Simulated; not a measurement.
# NaAs (singlet): one geometry, many settings at distance As1–Na2 = 2.226 Å

Aim: run NaAs (singlet) at one geometry under a spread of methods and options, and see what each costs and gives.

Method: the settings change from run to run; program: unnamed code, Gaussian basis.

69 further runs of the same task are left out: 50 for a known fault of the program, 12 that didn't finish, 7 set aside as unsound or not needed. Runs told in other sessions of the task aren't counted.

**1. What is computed**

The geometry derives from a PBE0/def2-TZVP stationary point (not a proven minimum). One bond is set to the value named and the two fragments are kept rigid. No spin-orbit coupling is included. The filled d shell of As may be among the frozen orbitals whatever the setting's name suggests.

2 atoms, charge 0, spin multiplicity 1.

Atoms are counted from 1 here; the program's logs count them from 0.

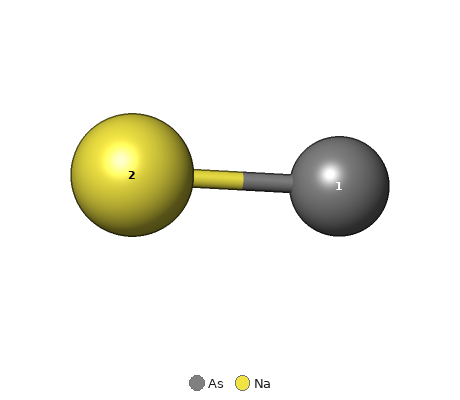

The geometry (arsenic grey, sodium yellow); atoms are numbered from 1 in the order of the file.

**2. BCCD on RHF/def2-SVP**

Contents of in.yaml:

```yaml
crystal:
  periodic: [false, false, false]
  atoms:
    - {symbol: As, position_ang: [0.000000, 0.000000, 0.000000]}
    - {symbol: Na, position_ang: [0.000000, 0.000000, 2.226000]}
basis:
  gaussian: {orbitals: def2-SVP}
magnetization: {spin_polarized: false}
hamiltonian: {pseudopotentials: {relativity: none}}
correlation: {method: bccd, electrons: outside_noble_gas}
output: {forces: true}
```

On the command line:

```sh
$ dft run in.yaml --threads 1 --pin off --events-out ev --progress --plain --max-ram 2393MiB
```

Standard output, cut to the lines that bear on the results:

```text
Functional definition: HF
  name "HF"
  cite "Fock, Z. Phys. 61, 126 (1930) doi:10.1007/BF01340294"
  parent pbe
[...]
451 factors; integrals over basis functions are off by at most 5.5e-4 eV
[...]
mean field -65187.99608337 eV, -2395.6146700532 hartree, gradient 6.1e-6 eV, S^2 0.000000; 10 other end points of the search recorded, 0 dependent functions left out; unrestricted orbitals would lower it
[...]
determinant -65187.99608337 eV, -2395.6146700532 hartree, with singles and doubles -65191.00904297 eV, -2395.7253942762 hartree
determinant -65187.44194306 eV, -2395.5943057723 hartree, with singles and doubles -65190.59684714 eV, -2395.7102463586 hartree
determinant -65187.99608337 eV, -2395.6146700532 hartree, with singles and doubles -65191.00730955 eV, -2395.7253305740 hartree
determinant -65187.44194306 eV, -2395.5943057723 hartree, with singles and doubles -65190.59780626 eV, -2395.7102816058 hartree
unrestricted determinant -65189.31964359 eV, -2395.6633099939 hartree, S^2 1.0200
19 core orbitals not correlated: weight in the atoms' cores, before any rotation towards them, 0.999 or more for the frozen orbitals, at most 0.000 for the correlated occupied ones
reference -65187.99608337 eV, -2395.6146700532 hartree; 3, 3 occupied and 25, 25 virtual orbitals, 451 factors
second order -2.32067808 eV of doubles, -0.00000000 eV of singles
cycle   1  -3.00902414 eV  change    2.2e-3 eV  update   2.1e-3
[...]
cycle  13  -3.00784474 eV  change    2.1e-7 eV  update   3.0e-7
[...]
Total energy: -65191.00392811 eV, -2395.7252063087 hartree
Atom 0 at     0.000000     0.000000     0.000000 Å, force    -0.000000    -0.000000    -4.835004 eV/Å
Atom 1 at     0.000000     0.000000     2.226000 Å, force    -0.000000     0.000000     4.835004 eV/Å
Dipole moment:    -0.000000    -0.000000     1.298537 e Å
```

It took 2.8 s on 1 thread of AMD EPYC 7B13, shared host.

From the report: correlation -3.0078 eV; largest double amplitude 0.23.

**3. CASSCF(2,3)/def2-mTZVP**

Contents of in.yaml:

```yaml
crystal:
  periodic: [false, false, false]
  atoms:
    - {symbol: As, position_ang: [0.000000, 0.000000, 0.000000]}
    - {symbol: Na, position_ang: [0.000000, 0.000000, 2.226000]}
basis:
  gaussian: {orbitals: def2-mTZVP}
correlation: {active_space: {window: {electrons: 2, orbitals: 3}, states: [{multiplicity: 1, weights: [1, 1, 1, 0.5]}], root: 2}}
scf: {lower_state_search: off}
```

The command is unchanged.

Standard output, cut to the lines that bear on the results:

```text
Functional definition: HF
  name "HF"
  cite "Fock, Z. Phys. 61, 126 (1930) doi:10.1007/BF01340294"
  parent pbe
[...]
734 factors; integrals over basis functions are off by at most 1.8e-7 eV
[...]
mean field -65197.07474803 eV, -2395.9483048256 hartree, gradient 2.2e-6 eV, S^2 0.000000; 0 other end points of the search recorded, 0 dependent functions left out
reference -65197.07474803 eV, -2395.9483048256 hartree; 22, 22 occupied and 28, 28 virtual orbitals, 734 factors
state -65197.59139011 eV, -2395.9672910718 hartree
state -65197.58845014 eV, -2395.9671830299 hartree
state -65196.50590909 eV, -2395.9274003800 hartree
state -65194.61525810 eV, -2395.8579202378 hartree
Total energy: -65196.50590909 eV, -2395.9274003800 hartree
Checks for a lower state left out: stability, starts, cluster_reference, orbital_swaps, neighbouring_geometries, increment
```

Wall time 0.94 s (1 thread of AMD EPYC 7B13, shared host).

From the report: 9 determinants; active occupations (of the averaged states) 1.00, 0.86, 0.14.

**4. CASSCF(6,3)/cc-pVDZ**

Contents of in.yaml:

```yaml
crystal:
  periodic: [false, false, false]
  atoms:
    - {symbol: As, position_ang: [0.000000, 0.000000, 0.000000]}
    - {symbol: Na, position_ang: [0.000000, 0.000000, 2.226000]}
basis:
  gaussian: {orbitals: cc-pVDZ}
correlation: {active_space: {window: {electrons: 6, orbitals: 3}}}
```

The command is unchanged.

Standard output:

```text
Functional definition: HF
  name "HF"
  cite "Fock, Z. Phys. 61, 126 (1930) doi:10.1007/BF01340294"
  parent pbe
  exchange = exact_x
  correlation = 0
496 factors; integrals over basis functions are off by at most 4.0e-4 eV
mean field evaluation 1: about -65196.1989 eV, gradient 6.5e0 eV
mean field evaluation 2: about -65196.2399 eV, gradient 6.6e0 eV
mean field evaluation 4: about -65196.4391 eV, gradient 4.2e-1 eV
mean field evaluation 8: about -65196.4439 eV, gradient 6.4e-2 eV
mean field evaluation 16: about -65171.3923 eV, gradient 4.2e1 eV
mean field evaluation 32: about -65193.3851 eV, gradient 1.6e1 eV
mean field evaluation 64: about -65195.8620 eV, gradient 5.0e-1 eV
mean field evaluation 96: about -65196.3733 eV, gradient 1.4e0 eV
mean field -65196.44395212 eV, -2395.9251235036 hartree, gradient 1.4e-6 eV, S^2 0.000000; 11 other end points of the search recorded, 0 dependent functions left out
reference -65196.44395212 eV, -2395.9251235036 hartree; 22, 22 occupied and 23, 23 virtual orbitals, 496 factors
state -65196.44395212 eV, -2395.9251235036 hartree
Total energy: -65196.44395212 eV, -2395.9251235036 hartree
```

Run time: 4.8 s. Hardware: 1 thread of AMD EPYC 7B13, shared host.

From the report: 1 determinant; active occupations 2.00, 2.00, 2.00. With so small a space the active step adds no correlation: the energy is the mean field's.

**5. MP2 on RHF/cc-pVDZ**

Contents of in.yaml:

```yaml
crystal:
  periodic: [false, false, false]
  atoms:
    - {symbol: As, position_ang: [0.000000, 0.000000, 0.000000]}
    - {symbol: Na, position_ang: [0.000000, 0.000000, 2.226000]}
basis:
  gaussian: {orbitals: cc-pVDZ, fitting: {mean_field: def2-universal-jkfit}}
magnetization: {spin_polarized: false}
correlation: {method: mp2, electrons: outside_noble_gas}
output: {forces: true}
```

Launched as before.

Standard output, cut to the lines that bear on the results:

```text
Functional definition: HF
  name "HF"
  cite "Fock, Z. Phys. 61, 126 (1930) doi:10.1007/BF01340294"
  parent pbe
[...]
378 factors; integrals over basis functions are off by at most 2.0e-1 eV
[...]
mean field -65196.44327275 eV, -2395.9250985371 hartree, gradient 2.1e-6 eV, S^2 0.000000; 11 other end points of the search recorded, 0 dependent functions left out; unrestricted orbitals would lower it
unrestricted determinant -65197.75563294 eV, -2395.9733268845 hartree, S^2 1.0194
19 core orbitals not correlated: weight in the atoms' cores, before any rotation towards them, 0.999 or more for the frozen orbitals, at most 0.000 for the correlated occupied ones
reference -65196.44327275 eV, -2395.9250985371 hartree; 3, 3 occupied and 23, 23 virtual orbitals, 378 factors
second order -2.28485382 eV of doubles, -0.00000000 eV of singles
[...]
Total energy: -65198.72812657 eV, -2396.0090653662 hartree
Atom 0 at     0.000000     0.000000     0.000000 Å, force     0.000000    -0.000000    -4.867149 eV/Å
Atom 1 at     0.000000     0.000000     2.226000 Å, force    -0.000000     0.000000     4.867149 eV/Å
Dipole moment:     0.000000    -0.000000     1.265033 e Å
```

It took 1.5 s on 1 thread of AMD EPYC 7B13, shared host.

**6. CISD/cc-pVTZ-DK**

Contents of in.yaml:

```yaml
crystal:
  periodic: [false, false, false]
  atoms:
    - {symbol: As, position_ang: [0.000000, 0.000000, 0.000000]}
    - {symbol: Na, position_ang: [0.000000, 0.000000, 2.226000]}
basis:
  gaussian: {orbitals: cc-pVTZ-DK, point_charges: [{charge: 1.00, position_ang: [4.579, 0.568, -0.619]}]}
correlation: {active_space: {ras: {orbitals: [3, 0, 55], electrons: 6, max_holes: 2, max_particles: 2}, fixed_orbitals: true}}
output: {forces: true}
```

Same command.

Standard output, cut to the lines that bear on the results:

```text
Functional definition: HF
  name "HF"
  cite "Fock, Z. Phys. 61, 126 (1930) doi:10.1007/BF01340294"
  parent pbe
[...]
486 factors; integrals over basis functions are off by at most 1.1e-3 eV
[...]
mean field -65879.52500518 eV, -2421.0278891944 hartree, gradient 1.8e-6 eV, S^2 0.000000; 8 other end points of the search recorded, 0 dependent functions left out
reference -65879.52500518 eV, -2421.0278891944 hartree; 22, 22 occupied and 55, 55 virtual orbitals, 486 factors
state -65883.03644518 eV, -2421.1569322345 hartree
[...]
Total energy: -65883.03644518 eV, -2421.1569322345 hartree
Relativity: scalar
Atom 0 at     0.000000     0.000000     0.000000 Å, force     0.506922     0.062881    -4.877822 eV/Å
Atom 1 at     0.000000     0.000000     2.226000 Å, force    -0.134571    -0.016693     4.892906 eV/Å
Dipole moment:    -0.434492    -0.053896     1.509675 e Å
```

It took 8 s on 1 thread of AMD EPYC 7B13, shared host; peak memory 0.56 GiB.

From the report: 36,466 determinants.

**7. CCSD(T)/cc-pVDZ**

Contents of in.yaml:

```yaml
crystal:
  periodic: [false, false, false]
  atoms:
    - {symbol: As, position_ang: [0.000000, 0.000000, 0.000000]}
    - {symbol: Na, position_ang: [0.000000, 0.000000, 2.226000]}
basis:
  gaussian: {orbitals: cc-pVDZ}
magnetization: {spin_polarized: false}
hamiltonian: {xc: {name: B3LYP}}
correlation: {method: ccsd_t, electrons: valence}
accuracy: high
output: {forces: true}
```

The command is unchanged.

Standard output, cut to the lines that bear on the results:

```text
Functional definition: B3LYP
  name "B3LYP"
  cite "Stephens, Devlin, Chabalowski & Frisch, J. Phys. Chem. 98, 11623 (1994) doi:10.1021/j100096a001"
  cite "Becke, Phys. Rev. A 38, 3098 (1988) doi:10.1103/PhysRevA.38.3098"
  cite "Lee, Yang & Parr, Phys. Rev. B 37, 785 (1988) doi:10.1103/PhysRevB.37.785"
  cite "Vosko, Wilk & Nusair, Can. J. Phys. 58, 1200 (1980) doi:10.1139/p80-159"
[...]
851 factors; integrals over basis functions are off by at most 4.6e-9 eV
[...]
mean field -65255.24252300 eV, -2398.0859311281 hartree, gradient 7.5e-8 eV, S^2 0.000000; 9 other end points of the search recorded, 0 dependent functions left out; unrestricted orbitals would lower it
[...]
unrestricted determinant -65197.75680714 eV, -2395.9733700357 hartree, S^2 1.0194
10 core orbitals not correlated: weight in the atoms' cores, before any rotation towards them, 1.000 or more for the frozen orbitals, at most 0.000 for the correlated occupied ones
reference -65196.12345872 eV, -2395.9133455884 hartree; 12, 12 occupied and 23, 23 virtual orbitals, 851 factors
second order -2.98855622 eV of doubles, -0.24039540 eV of singles
cycle   1  -3.44241425 eV  change   -2.2e-1 eV  update   6.8e-2
[...]
cycle  35  -3.72273157 eV  change   6.4e-11 eV  update  7.9e-10
perturbative correction -0.16208581 eV, -0.0059565437 hartree
[...]
Total energy: -65200.00827611 eV, -2396.0561099940 hartree
Atom 0 at     0.000000     0.000000     0.000000 Å, force    -0.000000    -0.000000    -4.580148 eV/Å
Atom 1 at     0.000000     0.000000     2.226000 Å, force    -0.000000     0.000000     4.580148 eV/Å
Dipole moment:    -0.000000     0.000000     1.237897 e Å
```

Run time: 17 s. Hardware: 1 thread of AMD EPYC 7B13, shared host.

From the report: correlation -3.8848 eV; T1 0.014; largest double amplitude 0.20. The orbitals are Kohn-Sham ones, so correlation energy and T1 don't compare with those on Hartree-Fock orbitals.

**8. The runs in one table**

Where basis and cores are those of an earlier FCI/cc-pVDZ run (-65199.6916 eV), and the records show the same count of frozen orbitals and kind of state, the miss against it is given; a blank cell means that this couldn't be shown.

```csv
level,correlated,functions,energy (eV),from FCI (meV),time
BCCD on RHF/def2-SVP,outside noble gas,47,-65191.0039,,2.8 s
"CASSCF(2,3)/def2-mTZVP (excited root 2 of an average)",,50,-65196.5059,,0.94 s
"CASSCF(6,3)/cc-pVDZ",,45,-65196.4440,3247.6,4.8 s
MP2 on RHF/cc-pVDZ,outside noble gas,45,-65198.7281,963.4,1.5 s
CISD/cc-pVTZ-DK (beside a point charge),outside noble gas,77,-65883.0364,,8 s
CCSD(T)/cc-pVDZ (on B3LYP orbitals),valence,45,-65200.0083,,17 s
```

**9. What came out**

```
quantity                                                          value
    runs                                                              6
quickest  CASSCF(2,3)/def2-mTZVP (excited root 2 of an average), 0.94 s
 slowest                      CCSD(T)/cc-pVDZ (on B3LYP orbitals), 17 s
```

**Reading.** Total energies in different bases, with other cores or another treatment of relativity can't be set against each other. «valence» and «outside noble gas» are the program's key words; the logs give how many orbitals each freezes, and for Ga to Kr the 3d shell needn't follow the word's plain sense. CCSD(T)/cc-pVDZ (on B3LYP orbitals) took 18 times as long as CASSCF(2,3)/def2-mTZVP (excited root 2 of an average); the jobs differ in more than the method. Hartree-Fock, CASSCF and CASCI lack dynamic correlation by design.
